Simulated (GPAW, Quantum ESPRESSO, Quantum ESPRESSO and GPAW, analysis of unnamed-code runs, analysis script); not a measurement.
# Do two programs agree on Al_i in AlN (P6_3mc)? (Quantum ESPRESSO and GPAW)

Aim: the levels of Al_i in AlN (P6_3mc) from two independent programs, on the same model: a cell of 72 host atoms with 1 Al put in. One script applies the same correction to both.

Program: Quantum ESPRESSO and GPAW. Level of theory: two programs on one cell. Results are calculated unless marked as measured.

### 1. The structure

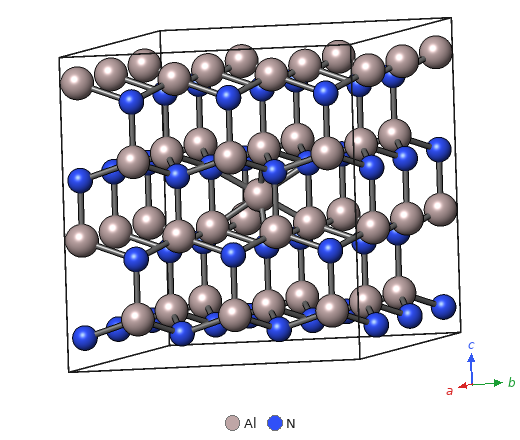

The starting structure, seen slightly off an axis (aluminium light grey, nitrogen blue). Some periodic images of atoms are drawn too.

The cell holds 73 atoms: 37 Al and 36 N. Its edges and angles: a = 9.345 Å, b = 9.345 Å, c = 9.978 Å, α = 90.0°, β = 90.0°, γ = 120.0°. It derives from AlN (space group P6_3mc). Nearest the centre at fractional (0.768, 0.717, 0.095): Al73 at 0.00 Å, N71 at 1.83 Å, Al65 at 1.83 Å, N60 at 1.83 Å, Al62 at 1.83 Å, N68 at 1.83 Å, Al70 at 1.83 Å, N39 at 2.79 Å.

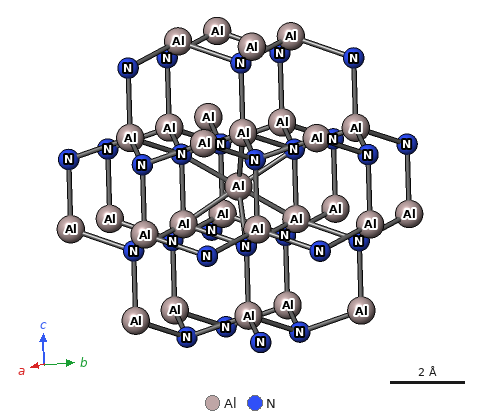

The atoms within 5 Å of the centre.

Structure file:

```
CELL_PARAMETERS angstrom
9.34497 0.00000 0.00000
-4.67248 8.09298 0.00000
0.00000 0.00000 9.97783
ATOMIC_POSITIONS crystal
Al 0.22222 0.11111 0.24956
Al 0.11111 0.22222 0.49956
N 0.22222 0.11111 0.44044
N 0.11111 0.22222 0.19044
Al 0.22222 0.11111 0.74956
Al 0.11111 0.22222 0.99956
N 0.22222 0.11111 0.94044
N 0.11111 0.22222 0.69044
Al 0.22222 0.44444 0.24956
Al 0.11111 0.55556 0.49956
N 0.22222 0.44444 0.44044
N 0.11111 0.55556 0.19044
Al 0.22222 0.44444 0.74956
Al 0.11111 0.55556 0.99956
N 0.22222 0.44444 0.94044
N 0.11111 0.55556 0.69044
Al 0.22222 0.77778 0.24956
Al 0.11111 0.88889 0.49956
N 0.22222 0.77778 0.44044
N 0.11111 0.88889 0.19044
Al 0.22222 0.77778 0.74956
Al 0.11111 0.88889 0.99956
N 0.22222 0.77778 0.94044
N 0.11111 0.88889 0.69044
Al 0.55556 0.11111 0.24956
Al 0.44444 0.22222 0.49956
N 0.55556 0.11111 0.44044
N 0.44444 0.22222 0.19044
Al 0.55556 0.11111 0.74956
Al 0.44444 0.22222 0.99956
N 0.55556 0.11111 0.94044
N 0.44444 0.22222 0.69044
Al 0.55556 0.44444 0.24956
Al 0.44444 0.55556 0.49956
N 0.55556 0.44444 0.44044
N 0.44444 0.55556 0.19044
Al 0.55556 0.44444 0.74956
Al 0.44444 0.55556 0.99956
N 0.55556 0.44444 0.94044
N 0.44444 0.55556 0.69044
Al 0.55556 0.77778 0.24956
Al 0.44444 0.88889 0.49956
N 0.55556 0.77778 0.44044
N 0.44444 0.88889 0.19044
Al 0.55556 0.77778 0.74956
Al 0.44444 0.88889 0.99956
N 0.55556 0.77778 0.94044
N 0.44444 0.88889 0.69044
Al 0.88889 0.11111 0.24956
Al 0.77778 0.22222 0.49956
N 0.88889 0.11111 0.44044
N 0.77778 0.22222 0.19044
Al 0.88889 0.11111 0.74956
Al 0.77778 0.22222 0.99956
N 0.88889 0.11111 0.94044
N 0.77778 0.22222 0.69044
Al 0.88889 0.44444 0.24956
Al 0.77778 0.55556 0.49956
N 0.88889 0.44444 0.44044
N 0.77778 0.55556 0.19044
Al 0.88889 0.44444 0.74956
Al 0.77778 0.55556 0.99956
N 0.88889 0.44444 0.94044
N 0.77778 0.55556 0.69044
Al 0.88889 0.77778 0.24956
Al 0.77778 0.88889 0.49956
N 0.88889 0.77778 0.44044
N 0.77778 0.88889 0.19044
Al 0.88889 0.77778 0.74956
Al 0.77778 0.88889 0.99956
N 0.88889 0.77778 0.94044
N 0.77778 0.88889 0.69044
Al 0.76830 0.71749 0.09500
```

The host's dielectric constants go in as inputs: (4.51, 4.51, 4.73) along x, y and z for the electrons alone, (8.19, 8.19, 9.69) along x, y and z with the ions, from a response run on this crystal (DFPT, PBEsol, ph.x of Quantum ESPRESSO) at that run's own cell.

The cell's shortest repeat is 9.3 Å.

### 2. Quantum ESPRESSO: the charge states

Each charge needs its own total energy at its own relaxed structure. The first state starts from small random displacements of the atoms near the defect, and the others from the structure of a charge already relaxed. A uniform background keeps charged cells neutral.

Method: Quantum ESPRESSO plane-wave DFT, PBEsol, GBRV 1.5 PBEsol potentials. One state in full; the table below says how the others differ.

pw.in

```
&CONTROL
  calculation = 'relax'
  prefix = 'pwscf'
  outdir = './tmp'
  pseudo_dir = './pseudo'
  tprnfor = .true.
  disk_io = 'low'
  nstep = 70
  forc_conv_thr = 0.00078
  etot_conv_thr = 0.0001
/
&SYSTEM
  ibrav = 0
  nat = 73
  ntyp = 2
  ecutwfc = 40
  ecutrho = 324
  nbnd = 148
  occupations = 'fixed'
  tot_charge = 3
  nosym = .true.
/
&ELECTRONS
  conv_thr = 7d-08
  electron_maxstep = 100
  mixing_beta = 0.5
/
&IONS
  ion_dynamics = 'bfgs'
/
ATOMIC_SPECIES
Al    26.9815 al_pbesol_v1.uspp.F.UPF
N     14.0070 n_pbesol_v1.2.uspp.F.UPF
CELL_PARAMETERS angstrom
   9.3449669907   -0.0000000009    0.0000000000
  -4.6724836458    8.0929788935    0.0000000000
   0.0000000000    0.0000000000    9.9778323650
ATOMIC_POSITIONS crystal
Al     0.2222222234    0.1111111100    0.2495607639
Al     0.1111111100    0.2222222234    0.4995607639
[... 30 atom lines left out ...]
Al     0.5542581842    0.4389210562    0.2477831304
[... 4 atom lines left out ...]
Al     0.4424392800    0.5505667921    1.0024810701
N      0.5510187490    0.4410874111    0.9371941106
[... 1 atom line left out ...]
Al     0.5552780928    0.7796954161    0.2541815116
[... 5 atom lines left out ...]
N      0.5511919344    0.7725500536    0.9383305761
[... 12 atom lines left out ...]
N      0.7800428506    0.5587894115    0.1862128000
[... 1 atom line left out ...]
Al     0.7835840400    0.5590738725    1.0011733555
[... 2 atom lines left out ...]
Al     0.8905374639    0.7752815396    0.2532555814
[... 2 atom lines left out ...]
N      0.7740174874    0.8912480285    0.1902272822
[... 1 atom line left out ...]
Al     0.7726101051    0.8886045696    0.9978565163
N      0.8858993316    0.7738735589    0.9441994425
[... 1 atom line left out ...]
Al     0.7699265718    0.7131390574    0.0947783502
K_POINTS crystal
1
0.25 0.25 0.25 1.0
```

pp_potential.in

```
&INPUTPP
  prefix = 'pwscf'
  outdir = './tmp'
  filplot = 'potential.dat'
  plot_num = 11
/
&PLOT
  nfile = 1
  filepp(1) = 'potential.dat'
  iflag = 3
  output_format = 6
  fileout = 'potential.cube'
/
```

Launch:

```bash
$ OMP_NUM_THREADS=1 mpirun -n 4 pw.x -in pw.in > pw.out
$ OMP_NUM_THREADS=1 mpirun -n 4 pp.x -in pp_potential.in > pp_potential.out
```

What it wrote:

```text
[shortened: banners, details of potentials and solvers, and blank lines are left out]
     bravais-lattice index     =            0
     lattice parameter (alat)  =      17.6594  a.u.
     unit-cell volume          =    5092.3587 (a.u.)^3
     number of atoms/cell      =           73
     number of atomic types    =            2
     number of electrons       =       288.00
     number of Kohn-Sham states=          148
     kinetic-energy cutoff     =      40.0000  Ry
     charge density cutoff     =     324.0000  Ry
     scf convergence threshold =      7.0E-08
     mixing beta               =       0.5000
     number of iterations used =            8  plain     mixing
     energy convergence thresh.=      1.0E-04
     force convergence thresh. =      7.8E-04
     Exchange-correlation= SLA  PW   PSX  PSC
                           (   1   4  10   8   0   0   0)
     nstep                     =           70
     crystal axes: (cart. coord. in units of alat)
               a(1) = (   1.000000  -0.000000   0.000000 )
[...]
total energy              =    -979.45517011 Ry
     estimated scf accuracy    <          6.9E-09 Ry
     iteration #  6     ecut=    40.00 Ry     beta= 0.50
[...]
k = 0.2500 0.4330 0.2341 ( 21770 PWs)   bands (ev):
    -8.2991  -7.6058  -7.4040  -7.3514  -7.0422  -6.9200  -6.7944  -6.7490
[...]
highest occupied, lowest unoccupied level (ev):     6.9841   11.8404
!    total energy              =    -979.45517011 Ry
     estimated scf accuracy    <          6.1E-10 Ry
[...]
convergence has been achieved in   6 iterations
     Forces acting on atoms (cartesian axes, Ry/au):
     atom    1 type  1   force =    -0.00026335    0.00026294    0.00018262
[...]
Total force =     0.003573     Total SCF correction =     0.000049
[...]
bfgs converged in  21 scf cycles and  20 bfgs steps
[...]
End of BFGS Geometry Optimization
     Final energy             =    -979.4551701060 Ry
[...]
ATOMIC_POSITIONS (crystal)
Al               0.2242159706        0.1111491831        0.2518390040
[...]
JOB DONE.
```

Wall time 15 min (4 MPI ranks of Arm Neoverse V1, shared host); peak memory 1.8 GiB; 61 min of CPU time.

The runs, on 4 MPI ranks of Arm Neoverse V1, shared host:

```
charge  moment held (μB)                k-points  occupations    outcome  force calls  largest force component (eV/Å)    time
    +3           no spin  one point at (¼, ¼, ¼)        fixed  converged           21                           0.016  15 min
    +2                 1  one point at (¼, ¼, ¼)        fixed  converged           15                           0.015  24 min
```

### 3. GPAW: the charge states

Each charge needs its own total energy at its own relaxed structure. GPAW starts from the structures that Quantum ESPRESSO relaxed in the same cell. A uniform background keeps charged cells neutral.

Method: GPAW plane-wave PAW DFT, PBEsol. One state in full; the table below says how the others differ.

run.py

```python
import numpy as np
from ase.io import read, write
from ase.parallel import parprint, world
from gpaw import GPAW, PW
from gpaw import setup_paths
from ase.optimize import BFGS

setup_paths.insert(0, '.')
atoms = read('POSCAR')
calc = GPAW(mode=PW(550),
            xc='PBEsol',
            kpts=[[0.25, 0.25, 0.25]],
            charge=3,
            occupations={'name': 'fermi-dirac', 'width': 0.001},
            nbands=152,
            convergence={'density': 1e-05, 'forces': 0.001},
            maxiter=150,
            symmetry='off',
            txt='gpaw.txt')
atoms.calc = calc
opt = BFGS(atoms, trajectory='relax.traj', logfile='-')
done = opt.run(fmax=0.02, steps=80)
parprint('Converged:', done)
energy = atoms.get_potential_energy()
forces = atoms.get_forces()
parprint(f'Energy: {energy:.6f} eV, largest force {np.linalg.norm(forces, axis=1).max():.4f} eV/A')
calc.write('gs.gpw')
write('final.xyz', atoms)
for s in range(calc.get_number_of_spins()):
    parprint('Levels (eV), spin', s, calc.get_eigenvalues(kpt=0, spin=s)[-16:].round(3))
field = calc.get_electrostatic_potential()
if world.rank == 0:
    np.save('potential.npy', field)
field = calc.get_pseudo_density()
if world.rank == 0:
    np.save('density.npy', field)
```

POSCAR

```
Al N  Al N  Al N  Al N  Al N  Al N  Al N  Al N  Al N  Al N  Al N  Al N  Al N  Al N  Al N  Al N  Al N  Al N  Al
 1.0000000000000000
     9.3449669903622752   -0.0000000007526565    0.0000000000000000
    -4.6724836453524281    8.0929788937138198    0.0000000000000000
    -0.0000000000000000   -0.0000000000000000    9.9778323648025804
 Al  N   Al  N   Al  N   Al  N   Al  N   Al  N   Al  N   Al  N   Al  N   Al  N   Al  N   Al  N   Al  N   Al  N   Al  N   Al  N   Al  N   Al  N   Al 
   2   2   2   2   2   2   2   2   2   2   2   2   2   2   2   2   2   2   2   2   2   2   2   2   2   2   2   2   2   2   2   2   2   2   2   2   1
Direct
  0.2242159705795223  0.1111491831397680  0.2518390040184385
  0.1131305699047617  0.2222731323376215  0.4962866970570499
[... 19 atom lines left out ...]
  0.1130909708604214  0.8897465032655580  1.0016026715307733
[... 13 atom lines left out ...]
  0.4577421126987299  0.5618794948987796  0.1837308861573588
[... 2 atom lines left out ...]
  0.5611381492899861  0.4546272610986183  0.9468520620154446
[... 1 atom line left out ...]
  0.5498686565463516  0.7857648742874712  0.2624323973970106
[... 5 atom lines left out ...]
  0.5608862034320997  0.7738832501950048  0.9465892816412543
[... 12 atom lines left out ...]
  0.7737947833155544  0.5615875773483907  0.1836667006780077
[... 1 atom line left out ...]
  0.7908791194027623  0.5435629686426527  0.9765193242389746
[... 2 atom lines left out ...]
  0.9053804256331218  0.7858903845170813  0.2626374471479719
[... 2 atom lines left out ...]
  0.7736917608519422  0.8777231942811091  0.1836918794678878
[... 1 atom line left out ...]
  0.7908773948231080  0.9138704363178516  0.9772514630048326
  0.8797989690409740  0.7733877194469316  0.9468612244697880
[... 1 atom line left out ...]
  0.6685896660270140  0.6669090649781964  0.0984754558925252
```

Launch:

```bash
$ gpaw-setup -f PBEsol Al N
$ OMP_NUM_THREADS=1 mpirun -n 4 gpaw python run.py > stdout
```

What it wrote:

```text
[shortened: banners, details of potentials and solvers, and blank lines are left out]
Input parameters:
  mode=PW(ecut=550.0),
  charge=3,
  convergence={'density': 1e-05, 'forces': 0.001},
  kpts=KPoints(kpts=array([[0.25, 0.25, 0.25]])),
  maxiter=150,
  nbands=152,
  occupations=Occupations(name='fermi-dirac', width=0.001),
  symmetry=Symmetry(point_group=False, time_reversal=False),
  xc=XC(name='PBEsol')
Atoms  # Å, Bohr magnetons
|    | symbol |         x |        y |        z |    initial magnetic moments |
|  0 |     Al |  1.575948 | 0.899528 | 2.512807 | ( 0.0000,  0.0000,  0.0000) |
[...]
Unit cell  # Å
| periodic |         x |         y |        z |  lengths |     angles |
|      yes |  9.344967 | -0.000000 | 0.000000 | 9.344967 |  90.000000 |
|      yes | -4.672484 |  8.092979 | 0.000000 | 9.344967 |  90.000000 |
|      yes | -0.000000 | -0.000000 | 9.977832 | 9.977832 | 120.000001 |
Number of symmetries: 1
[...]
Fermi level: 6.829
[...]
| band index |      eig [eV] | occ [0-2] |
|          0 |        -9.270 |     2.000 |
[...]
Gap: 4.858 eV
[...]
Forces  # eV/Ang
|        x |        y |        z |
| -0.01243 |  0.01031 |  0.00161 |  # Al   0
[...]
SCF iterations
|iter     | |      energy | eigst |  dens |force |
[...]
Converged in 7 steps
[...]
Energy contributions relative to reference atoms: (reference = -296969.649124)
Energy contributions:
  Kinetic:         499.890658
  Coulomb:        -457.510802
  Zero:             -1.839250
  External:          0.000000
  Xc:             -617.092979
  Entropy:          -0.000000
[...]
Free energy:    -576.552372
  Extrapolated:   -576.552372
[...]
Fermi level: 6.829
[...]
| band index |      eig [eV] | occ [0-2] |
|          0 |        -9.264 |     2.000 |
[...]
Gap: 4.859 eV
[...]
Forces  # eV/Ang
|        x |        y |        z |
|  0.00140 | -0.00544 | -0.00432 |  # Al   0
[key lines of the parts left out:]
dipole moment: (10.242424, 16.025698, 83.792753)  # |e|*Ang
```

The runs, on 4 MPI ranks of Arm Neoverse V1, shared host:

```
charge  moment held (μB)                k-points    occupations    outcome  force calls  largest force component (eV/Å)
    +3           no spin  one point at (¼, ¼, ¼)  0.001 eV wide  converged            6                           0.016
    +2                 1  one point at (¼, ¼, ¼)  0.001 eV wide  converged            5                           0.017
```

### 4. Corrections

A charged cell interacts with its periodic copies and the background. The energy of a point charge, screened by the host's static dielectric constant, removes the leading part. The potential at far atoms (Gaussian weight of 0.7 Å), less the host's and less the model's, gives a shift, which enters times the charge. Each program has its own host run, band edges and elemental references.

Quantum ESPRESSO, by state, in eV:

```
charge  moment (μB)  energy over the host, electrons at the valence top  point-charge term  shift at far sites  its spread  correction
    +3            0                                             -93.284              2.348               0.057       0.142       2.520
    +2            1                                             -89.145              1.044               0.064       0.077       1.172
```

GPAW, by state, in eV:

```
charge  moment (μB)  energy over the host, electrons at the valence top  point-charge term  shift at far sites  its spread  correction
    +3            0                                              -6.640              2.348               0.035       0.147       2.455
    +2            1                                              -2.454              1.044               0.044       0.079       1.132
```

### 5. Side by side

Gap and levels in eV, each from its own valence top; in brackets without the correction:

```
         program    gap        (+3/+2)
Quantum ESPRESSO  4.075  2.791 (4.139)
            GPAW  4.046  2.863 (4.186)
```

Formation energies in eV, Fermi level at the valence top, the exchanged atoms taken from or given to their elements:

```
charge  Quantum ESPRESSO    GPAW  difference
    +3            -0.085  -0.091      -0.006
    +2             2.707   2.772       0.065
```

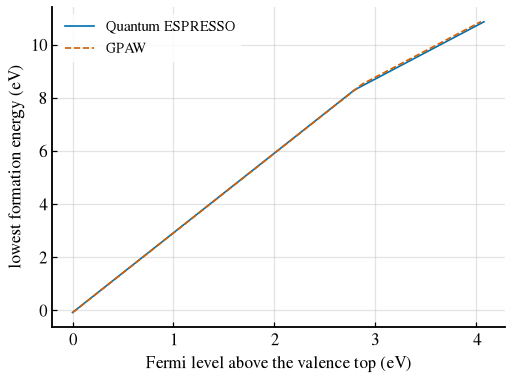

Lowest formation energy against the Fermi level, by program.

### 6. Results

```yaml
difference_in_the_gap: 0.029 eV
largest_difference_in_a_level: 0.072 eV
largest_difference_in_a_formation_energy: 0.065 eV
```

**Reading.** The corrected levels differ by at most 0.072 eV, the gaps by 0.029 eV and the formation energies by 0.065 eV. Quantum ESPRESSO gives (+3/+2) at 2.79 eV from the valence top, in doubt (see the remarks), in a gap of 4.08 eV (charges +2 to +3 were run). GPAW gives (+3/+2) at 2.86 eV from the valence top, in doubt (see the remarks), in a gap of 4.05 eV (charges +2 to +3 were run). From the first structures the second relaxations gained at most 0.002 eV. The remarks that follow take the numbers of Quantum ESPRESSO. (+3/+2) stands at 2.79 eV corrected and at 4.14 eV uncorrected; the second value is within 0.25 eV of a band edge or past it. The correction assumes a bound carrier. At this k-point the host supercell misses the unit cell's energy on a dense mesh by 0.016 eV an atom, so the levels may move on a mesh. Runs at charge 0 and +1 gave no result, so steps to that charge are missing. The added atom ends up to 0.9 Å from its starting site, where the model charge stands; other sites weren't tried, so a charge may sit in a place that isn't its lowest. The potential shift scatters over the far sites; times the charge that is up to 0.43 eV, a measure of how far the corrections hold. Under Al-rich conditions the lowest formation energy of the charges run is negative for Fermi levels from 0.00 to 0.03 eV. Where the chemical potentials rest on the N2 molecule, as in the limit rich in that element, it is taken at 0 K, with no correction of the binding and no zero-point energy. Core time for the states listed: 2.6 h with Quantum ESPRESSO, the first from displaced ideal sites and the others chained to it, on shared hosts. Agreement tests the programs, not the model: both share the functional, the cell, the sampling and the correction. Keep in mind: one k-point off the zone centre stands for the whole zone; PBEsol makes the gap too small and tends to spread out bound carriers.

[Logs are printed without paths, hosts, clocks, repeated set-up lines and the standing remarks that a program may print on its own settings, such as how far it seeks lower states.]

[Hosts, paths, dates, database ids (printed as entryN), source tags and the programs' standing remarks are cut or masked in the printed files.]

[Where a table of states has a column of steps, it counts the stored structures, which are thinned; the runs took as many ionic steps or more.]

[For some hosts the program warned that the k-mesh of the response run may be too coarse for force constants and the static dielectric constant; such warnings are not shown here.]

[This study's Quantum ESPRESSO runs used version 7.5.]
